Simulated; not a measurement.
# GdTiSi: geometry relaxation (part 1 of 3)

System: GdTiSi (6 atoms in the cell).
Method: DFT revPBE + D4+U, scalar-relativistic, plane waves, PAW, Ueff = 6 eV on Gd f, spin-polarised.

The structure derives from an entry of the Crystallography Open Database. It belongs to a series of runs on one base structure; here: volume 20.587 Å³/atom. Figures and captions count atoms from 1; the log counts them from 0 in places.

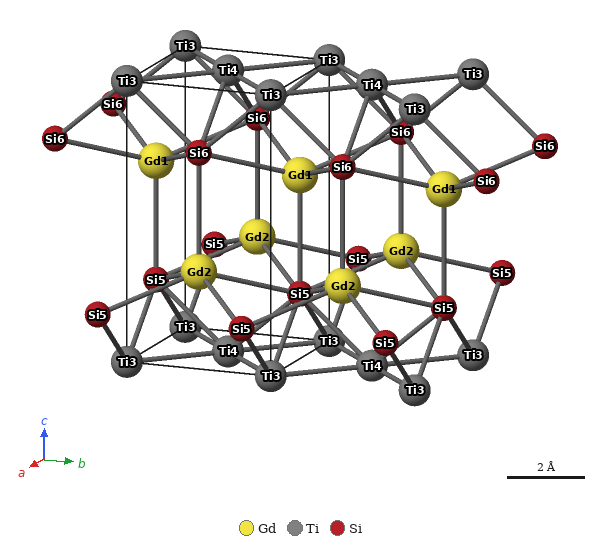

**Figure 1.** The starting structure (ball-and-stick view of the cell of the calculation, repeated 1 × 2 × 1, seen slightly off an axis; bonded neighbours outside the cell are drawn too; atoms are numbered from 1 in the order of the input). An atom can appear more than once, as a periodic image.

Key numbers

| quantity | value |
| --- | --- |
| outcome | converged |
| space group (tolerance 0.01 Å) | P4/nmm (129) |
| electrons treated | 68 |
| free energy | −24967.9176 eV |
| dispersion energy | −2.8510 eV |
| Fermi energy | 12.479 eV |
| gap on the k-point mesh | none (metallic) |
| net moment of the cell | 0.00 μB |
| integrated absolute moment | 14.89 μB |
| pressure | 0.04 GPa |
| final volume | 123.52 Å³ |
| largest force (length of the vector) at the end | 0.001 eV/Å |
| final cell | a = 4.046 Å, b = 4.046 Å, c = 7.544 Å, α = 90.00°, β = 90.00°, γ = 90.00° |
| hardware | 8 threads of Arm Neoverse V2, 24 GiB of memory available, shared host |
| wall time | 32 s (CPU time 4 min) |
| peak memory | 0.9 GiB |

Remarks

The electronic state found may not be the lowest one. Notes on the run: a screening estimate came out negative during mixing. DFT+U on an f shell has many self-consistent states, and spin–orbit coupling is left out here.

Input file
```yaml
crystal:
  lattice:
    - [4.0456822017, 0.0, 0.0]
    - [0.0, 4.0456822017, 0.0]
    - [0.0, 0.0, 7.5468465883]
  atoms:
    - { symbol: Gd, position: [0.5, 0.0, 0.6533199558], spin: 7.83 }
    - { symbol: Gd, position: [0.0, 0.5, 0.3465955747], spin: -7.83 }
    - { symbol: Ti, position: [0.0, 0.0, 4.96272e-05] }
    - { symbol: Ti, position: [0.5, 0.5, 4.96272e-05] }
    - { symbol: Si, position: [0.5, 0.0, 0.2307748228] }
    - { symbol: Si, position: [0.0, 0.5, 0.7692103924] }
basis:
  ecutwfc: 420
  ecutrho_ratio: 4
kpoints:
  mp_grid: { grid: [6, 6, 4] }
hamiltonian:
  xc: revpbe
  dispersion: d4
  hubbard:
    sites:
      - { species: Gd, l: f, u_eff: 6.0, starting_ns: start.occupation_matrices }
    ns_hold: { iters: 6 }
scf:
  occupations: { method: gaussian, width: 0.05 }
  lower_state_search: "off"
output:
  forces: true
  stress: true
  eigenvalues: true
  populations: true
magnetization:
  spin_polarized: true
relax:
  f_tol: 0.01
  max_steps: 40
  cell: { stress_tol: 0.1, fix: [volume] }
```

Run as:
```bash
dft run input.yaml --threads 8 --pin off --max-ram 12288MiB --backend cpu --events-out ev --progress --plain --runs-dir out
```

The program's output
```
Gd: projections on atomic orbitals take those of the free atom [Kr 4d10] 4f7 5s2 5p6 5d1 6s2, of charge +0.00 (hamiltonian.pseudopotentials.projection_atoms); the dataset's partial waves leave at most 2.5e-4 of an orbital's norm unspanned inside its sphere
Ti: projections on atomic orbitals take those of the free atom [Ne] 3s2 3p6 3d2 4s2, of charge +0.00 (hamiltonian.pseudopotentials.projection_atoms); the dataset's partial waves leave at most 4.1e-7 of an orbital's norm unspanned inside its sphere
Si: projections on atomic orbitals take those of the free atom [Ne] 3s2 3p2, of charge +0.00 (hamiltonian.pseudopotentials.projection_atoms); the dataset's partial waves leave at most 6.1e-8 of an orbital's norm unspanned inside its sphere
hamiltonian.hubbard.sites[].starting_ns: atoms 0, 1 take their starting occupation matrices from start.occupation_matrices, whose run converged (SHA-256 )
Engine: dft, aarch64-unknown-linux-gnu
Pseudopotentials: kind: paw
Pseudopotential: Gd, paw, valence charge 18, recommended cutoff 420 eV (normal), Gd.paw
Pseudopotential: Ti, paw, valence charge 12, recommended cutoff 420 eV (normal), Ti.paw
Pseudopotential: Si, paw, valence charge 4, recommended cutoff 420 eV (normal), Si.paw
Functional definition: revPBE
  parameter kappa = 1.245
  parameter beta = 0.06672455060314922
  exchange = pbe_x(kappa = kappa, mu = beta*pi^2/3)
  correlation = pbe_c(beta = beta)
Crystal: 6 atoms, lattice volume = 123.523 Å³
Basis set: ecut = 420 eV, 2425 PW (Γ), exchange–correlation on 60×60×108 points (8 copies of the dense FFT grid, shifted against one another)
Bands: 51, of which v1, the nominal top of the filled ones, is band 34 counted from 1 (33 counted from 0)
Symmetry: 8 space group operations
Space group: P4mm (ITA 99), of the structure as read, at distance tolerance 5.0e-5 Å
Magnetic group: BNS 99.163 (UNI 823), of the structure as read, at distance tolerance 5.0e-5 Å
k-points: 30 of 144 (time reversal used)
Non-local potential: Gd, projectors of the file, l = 0: 3, l = 1: 2, l = 2: 2, l = 3: 3
Non-local potential: Ti, projectors of the file, l = 0: 3, l = 1: 2, l = 2: 3, l = 3: 1
Non-local potential: Si, projectors of the file, l = 0: 2, l = 1: 2, l = 2: 2
PAW form: soft (Blöchl's): semilocal exchange-correlation on the pseudo side does not see the compensation charge
PAW frozen core: Gd, regenerated for the run's functional, and the local potential with it (the file was generated under x = pbe(κ = 0.804, μ = 0.2195149727645171), c = pbe(β = 0.06672455060314922))
PAW frozen core: Ti, regenerated for the run's functional, and the local potential with it (the file was generated under x = pbe(κ = 0.804, μ = 0.2195149727645171), c = pbe(β = 0.06672455060314922))
PAW frozen core: Si, regenerated for the run's functional, and the local potential with it (the file was generated under x = pbe(κ = 0.804, μ = 0.2195149727645171), c = pbe(β = 0.06672455060314922))
PAW one-centre angular grid: Gd, 590 points (default); XC on 64 Gauss nodes
PAW one-centre angular grid: Ti, 590 points (default); XC on 64 Gauss nodes
PAW one-centre angular grid: Si, 110 points (default); XC on 64 Gauss nodes
Initial density: superposition of atomic densities (chi_scale 0.1, normalization cell)
Starting moments: Σ|m| = 15.66 μB on 2 of 6 sites
Starting magnetic order: compensated ferrimagnet; no operation exchanges its spin sublattices
Initial wavefunctions: pseudopotential atomic-orbital guess
Functional: x = revpbe(κ = 1.245, μ = 0.2195149727645171), c = pbe(β = 0.06672455060314922)
SCF iter   1: F=—  HF=-24965.133078 eV  |F-HF|=—  |Δ(HF+E_count)|=         —  Δρ=1.80e-1 (↑1.80e-1 ↓1.80e-1)  dr2=1.93e1  dr2_m=3.56e1  M=-0.001 μB ∫|m|=14.963 μB  β_m=1.00  ethr=3.10e-3  ⟨swp⟩=6.3  Hψ=13825  notcnv=0  defer=80
preconditioner: auto → Kerker (q_TF=auto, 2.470 Å⁻¹)  [metal: Δε(μ)=0.007 eV  Ē_g=10.632 eV  σ=0.050 eV  W_gap=0.08  n_scr=36 (ndim 8)  ℏωp=23.1 eV  f_vac=0.000  D(μ)=5.34/eV (n_scr^D=46)]
spin=Collinear: Kerker preconditioning applied to the charge; magnetization (m = ρ↑ − ρ↓) channel mixes plain (no charge-response kernel on spin).
SCF iter   2: F=—  HF=-24957.750807 eV  |F-HF|=—  |Δ(HF+E_count)|=    7.38e0  Δρ=2.71e-2 (↑2.71e-2 ↓2.71e-2)  dr2=9.82e0  dr2_m=3.00e-1  M=-0.000 μB ∫|m|=14.770 μB  β_m=0.30  ethr=3.10e-3  ⟨swp⟩=3.2  Hψ=6301  notcnv=0  defer=580
SCF iter   3: F=—  HF=-24963.187792 eV  |F-HF|=—  |Δ(HF+E_count)|=    5.44e0  Δρ=1.81e-2 (↑1.81e-2 ↓1.81e-2)  dr2=5.23e-1  dr2_m=2.78e-1  M=-0.002 μB ∫|m|=14.992 μB  β_m=1.00  ethr=3.10e-3  ⟨swp⟩=3.5  Hψ=6132  notcnv=0  defer=674
SCF iter   4: F=—  HF=-24964.995424 eV  |F-HF|=—  |Δ(HF+E_count)|=    1.81e0  Δρ=6.15e-3 (↑6.14e-3 ↓6.15e-3)  dr2=1.05e0  dr2_m=1.68e-3  M=-0.002 μB ∫|m|=14.843 μB  β_m=0.30  ethr=7.70e-4  ⟨swp⟩=3.6  Hψ=5493  notcnv=0  defer=594
SCF iter   5: F=—  HF=-24966.483843 eV  |F-HF|=—  |Δ(HF+E_count)|=    1.49e0  Δρ=2.92e-3 (↑2.92e-3 ↓2.92e-3)  dr2=5.59e-2  dr2_m=7.05e-4  M=-0.003 μB ∫|m|=14.885 μB  β_m=1.00  ethr=7.70e-4  ⟨swp⟩=2.6  Hψ=4851  notcnv=0  defer=594
SCF iter   6: F=—  HF=-24967.237974 eV  |F-HF|=—  |Δ(HF+E_count)|=   7.54e-1  Δρ=1.15e-3 (↑1.15e-3 ↓1.15e-3)  dr2=2.09e-3  dr2_m=8.64e-4  M=-0.004 μB ∫|m|=14.874 μB  β_m=0.30  ethr=8.22e-5  ⟨swp⟩=2.2  Hψ=5830  notcnv=0  defer=608
SCF iter   7: F=—  HF=-24967.578170 eV  |F-HF|=—  |Δ(HF+E_count)|=   3.40e-1  Δρ=1.08e-3 (↑1.08e-3 ↓1.08e-3)  dr2=4.85e-3  dr2_m=7.24e-4  M=-0.004 μB ∫|m|=14.874 μB  β_m=1.00  ethr=3.07e-6  ⟨swp⟩=2.1  Hψ=4792  notcnv=0  defer=608
Mixer restart at iter 7: flushing history
SCF iter   8: F=—  HF=-24967.753427 eV  |F-HF|=—  |Δ(HF+E_count)|=         —  Δρ=8.58e-4 (↑8.55e-4 ↓8.58e-4)  dr2=1.58e-2  dr2_m=7.92e-5  M=-0.004 μB ∫|m|=14.860 μB  β_m=0.30  ethr=3.07e-6  ⟨swp⟩=2.2  Hψ=4796  notcnv=0  defer=608
SCF iter   9: F=—  HF=-24967.835374 eV  |F-HF|=—  |Δ(HF+E_count)|=   8.19e-2  Δρ=4.64e-4 (↑4.64e-4 ↓4.62e-4)  dr2=5.82e-4  dr2_m=1.37e-4  M=-0.005 μB ∫|m|=14.864 μB  β_m=1.00  ethr=3.07e-6  ⟨swp⟩=2.0  Hψ=4516  notcnv=0  defer=608
SCF iter  10: F=—  HF=-24967.878083 eV  |F-HF|=—  |Δ(HF+E_count)|=   4.27e-2  Δρ=2.37e-4 (↑2.37e-4 ↓2.36e-4)  dr2=6.85e-4  dr2_m=2.03e-5  M=-0.005 μB ∫|m|=14.862 μB  β_m=1.00  ethr=8.56e-7  ⟨swp⟩=2.0  Hψ=4596  notcnv=0  defer=608
SCF iter  11: F=—  HF=-24967.898077 eV  |F-HF|=—  |Δ(HF+E_count)|=   2.00e-2  Δρ=2.37e-4 (↑2.37e-4 ↓2.37e-4)  dr2=1.14e-4  dr2_m=3.07e-5  M=-0.006 μB ∫|m|=14.863 μB  β_m=0.30  ethr=8.56e-7  ⟨swp⟩=2.1  Hψ=4704  notcnv=0  defer=608
Mixer restart at iter 11: flushing history
spin-set hold released at iteration 11 (settled: charge residual and site-moment steps within their bounds): the magnetisation degrees of freedom join the quasi-Newton model from the next iteration; the mixer history was flushed
SCF iter  12: F=—  HF=-24967.907723 eV  |F-HF|=—  |Δ(HF+E_count)|=   9.65e-3  Δρ=1.86e-4 (↑1.86e-4 ↓1.86e-4)  dr2=2.99e-5  dr2_m=2.90e-5  M=-0.006 μB ∫|m|=14.863 μB  β_m=0.65  ethr=1.67e-7  ⟨swp⟩=2.0  Hψ=5334  notcnv=0  defer=604
SCF iter  13: F=—  HF=-24967.917551 eV  |F-HF|=—  |Δ(HF+E_count)|=   9.83e-3  Δρ=2.76e-4 (↑2.74e-4 ↓2.76e-4)  dr2=9.42e-4  dr2_m=2.30e-5  M=-0.006 μB ∫|m|=14.860 μB  β_m=0.56  ethr=4.40e-8  ⟨swp⟩=3.0  Hψ=5878  notcnv=0  defer=604
SCF iter  14: F=—  HF=-24967.917480 eV  |F-HF|=—  |Δ(HF+E_count)|=   7.09e-5  Δρ=1.17e-4 (↑1.17e-4 ↓1.16e-4)  dr2=7.67e-5  dr2_m=7.94e-6  M=-0.007 μB ∫|m|=14.863 μB  β_m=0.59  ethr=4.40e-8  ⟨swp⟩=2.0  Hψ=4538  notcnv=0  defer=604
SCF iter  15: F=—  HF=-24967.917477 eV  |F-HF|=—  |Δ(HF+E_count)|=   3.71e-6  Δρ=3.63e-5 (↑3.61e-5 ↓3.63e-5)  dr2=2.09e-6  dr2_m=1.29e-6  M=-0.007 μB ∫|m|=14.863 μB  β_m=0.68  ethr=4.40e-8  ⟨swp⟩=3.0  Hψ=4389  notcnv=0  defer=604
SCF iter  16: F=—  HF=-24967.917477 eV  |F-HF|=—  |Δ(HF+E_count)|=   5.04e-7  Δρ=1.36e-5 (↑1.35e-5 ↓1.36e-5)  dr2=2.63e-7  dr2_m=1.53e-7  M=-0.007 μB ∫|m|=14.863 μB  β_m=0.73  ethr=3.07e-9  ⟨swp⟩=2.0  Hψ=4300  notcnv=0  defer=604
SCF iter  17: F=-24967.917477 eV  HF=-24967.917477 eV  |F-HF|=2.58e-8  |Δ(HF+E_count)|=   8.17e-8  Δρ=4.13e-6 (↑3.85e-6 ↓4.13e-6)  dr2=3.12e-8  dr2_m=1.42e-8  M=-0.007 μB ∫|m|=14.863 μB  ethr=1.47e-10  ⟨swp⟩=15.5  Hψ=19800  notcnv=0
SCF 1 converged in 17 iterations: F = -24967.917477 eV  dr2 = 3.12e-8
  greatest PAW one-centre occupation: 0.999 electrons in one spin orbital (limit 2), on the Gd atom at site 1 (counted from 0), in its partial waves of l = 0
relax step   1: F+E_penalty+E_count = -24967.91747716 eV  Δ(F+E_penalty+E_count) = +0.000e0 eV  max|allowed force component| = 2.355e-2 eV/Å  Δτ_max = 0.0000 Å  P = +0.088 GPa  Ω = 123.523 Å³  fix = [volume]  reactions: volume +0.088 GPa  (17 SCF iters, dr2 threshold 1.00e-7 eV, accepted)
Initial density: handed on by an earlier stage of this run
Starting moments: Σ|m| = 15.66 μB on 2 of 6 sites; this step starts from the density that it was given
Initial wavefunctions: those handed on with the density
iter 1 solved again at ethr=1.99e-5 eV; its pass at ethr=3.10e-3 eV (dr2=1.35e-2 eV) is discarded
SCF iter   1: F=—  HF=-24967.912724 eV  |F-HF|=—  |Δ(HF+E_count)|=         —  Δρ=3.71e-3 (↑3.71e-3 ↓3.66e-3)  dr2=1.36e-2  dr2_m=1.47e-2  M=-0.006 μB ∫|m|=14.863 μB  β_m=0.30  ethr=1.99e-5  ⟨swp⟩=2.1  Hψ=9080  notcnv=0
preconditioner: auto → Kerker (q_TF=auto, 2.470 Å⁻¹)  [metal: Δε(μ)=0.023 eV  Ē_g=11.359 eV  σ=0.050 eV  W_gap=0.25  n_scr=36 (ndim 8)  ℏωp=23.1 eV  f_vac=0.000  D(μ)=6.98/eV (n_scr^D=58)]
spin=Collinear: Kerker preconditioning applied to the charge; magnetization (m = ρ↑ − ρ↓) channel mixes plain (no charge-response kernel on spin).
SCF iter   2: F=—  HF=-24967.914670 eV  |F-HF|=—  |Δ(HF+E_count)|=   1.95e-3  Δρ=2.66e-3 (↑2.66e-3 ↓2.62e-3)  dr2=5.40e-4  dr2_m=7.76e-3  M=-0.006 μB ∫|m|=14.858 μB  β_m=0.55  ethr=1.99e-5  ⟨swp⟩=1.2  Hψ=3071  notcnv=0  defer=2
SCF iter   3: F=—  HF=-24967.917127 eV  |F-HF|=—  |Δ(HF+E_count)|=   2.46e-3  Δρ=1.21e-3 (↑1.21e-3 ↓1.20e-3)  dr2=5.09e-3  dr2_m=1.40e-3  M=-0.006 μB ∫|m|=14.861 μB  β_m=0.66  ethr=7.94e-7  ⟨swp⟩=2.1  Hψ=5406  notcnv=0  defer=2
SCF iter   4: F=—  HF=-24967.917455 eV  |F-HF|=—  |Δ(HF+E_count)|=   3.27e-4  Δρ=5.22e-5 (↑5.22e-5 ↓5.05e-5)  dr2=9.05e-6  dr2_m=1.15e-6  M=-0.006 μB ∫|m|=14.858 μB  β_m=0.83  ethr=7.94e-7  ⟨swp⟩=2.0  Hψ=5013  notcnv=0
SCF iter   5: F=—  HF=-24967.917453 eV  |F-HF|=—  |Δ(HF+E_count)|=   1.49e-6  Δρ=3.38e-5 (↑2.46e-5 ↓3.38e-5)  dr2=1.33e-5  dr2_m=1.26e-7  M=-0.006 μB ∫|m|=14.858 μB  β_m=0.67  ethr=1.33e-8  ⟨swp⟩=2.0  Hψ=4987  notcnv=0
SCF iter   6: F=—  HF=-24967.917452 eV  |F-HF|=—  |Δ(HF+E_count)|=   1.25e-6  Δρ=1.35e-5 (↑5.69e-6 ↓1.35e-5)  dr2=1.32e-6  dr2_m=4.19e-8  M=-0.006 μB ∫|m|=14.858 μB  β_m=0.67  ethr=1.33e-8  ⟨swp⟩=2.0  Hψ=3500  notcnv=0
SCF iter   7: F=—  HF=-24967.917452 eV  |F-HF|=—  |Δ(HF+E_count)|=   3.47e-8  Δρ=6.98e-6 (↑6.00e-6 ↓6.98e-6)  dr2=7.95e-8  dr2_m=4.02e-8  M=-0.006 μB ∫|m|=14.858 μB  β_m=0.67  ethr=1.95e-9  ⟨swp⟩=1.3  Hψ=3103  notcnv=0
Mixer restart at iter 7: flushing history
SCF iter   8: F=—  HF=-24967.917452 eV  |F-HF|=—  |Δ(HF+E_count)|=         —  Δρ=6.68e-6 (↑6.68e-6 ↓6.18e-6)  dr2=6.34e-9  dr2_m=4.64e-8  M=-0.006 μB ∫|m|=14.858 μB  β_m=0.67  ethr=1.17e-10  ⟨swp⟩=2.6  Hψ=4999  notcnv=0
SCF iter   9: F=—  HF=-24967.917452 eV  |F-HF|=—  |Δ(HF+E_count)|=   1.02e-7  Δρ=7.21e-6 (↑6.29e-6 ↓7.21e-6)  dr2=8.20e-9  dr2_m=5.13e-8  M=-0.006 μB ∫|m|=14.858 μB  β_m=0.67  ethr=9.32e-12  ⟨swp⟩=11.1  Hψ=16125  notcnv=0
SCF iter  10: F=—  HF=-24967.917452 eV  |F-HF|=—  |Δ(HF+E_count)|=   9.11e-8  Δρ=7.54e-6 (↑7.54e-6 ↓6.53e-6)  dr2=1.11e-8  dr2_m=5.57e-8  M=-0.006 μB ∫|m|=14.858 μB  β_m=0.84  ethr=9.32e-12  ⟨swp⟩=4.3  Hψ=8883  notcnv=0
SCF iter  11: F=—  HF=-24967.917453 eV  |F-HF|=—  |Δ(HF+E_count)|=   1.87e-7  Δρ=7.63e-6 (↑7.63e-6 ↓7.57e-6)  dr2=7.82e-9  dr2_m=6.50e-8  M=-0.006 μB ∫|m|=14.858 μB  β_m=0.92  ethr=9.32e-12  ⟨swp⟩=5.2  Hψ=10060  notcnv=0
SCF iter  12: F=-24967.917452 eV  HF=-24967.917452 eV  |F-HF|=3.51e-8  |Δ(HF+E_count)|=   7.10e-7  Δρ=4.97e-6 (↑4.97e-6 ↓4.90e-6)  dr2=1.83e-9  dr2_m=2.74e-8  M=-0.005 μB ∫|m|=14.858 μB  ethr=9.32e-12  ⟨swp⟩=7.0  Hψ=13713  notcnv=0
SCF 2 converged in 12 iterations: F = -24967.917452 eV  dr2 = 1.83e-9
relax step   2: F+E_penalty+E_count = -24967.91745191 eV  Δ(F+E_penalty+E_count) = +2.525e-5 eV  max|allowed force component| = 3.379e-2 eV/Å  Δτ_max = 0.0071 Å  P = -0.005 GPa  Ω = 123.523 Å³  energy of the carried Pulay correction = +1.568e-17 eV  fix = [volume]  (12 SCF iters, dr2 threshold 3.47e-8 eV, rejected (line search))
iter 1 solved again at ethr=3.95e-6 eV; its pass at ethr=3.10e-3 eV (dr2=2.69e-3 eV) is discarded
```
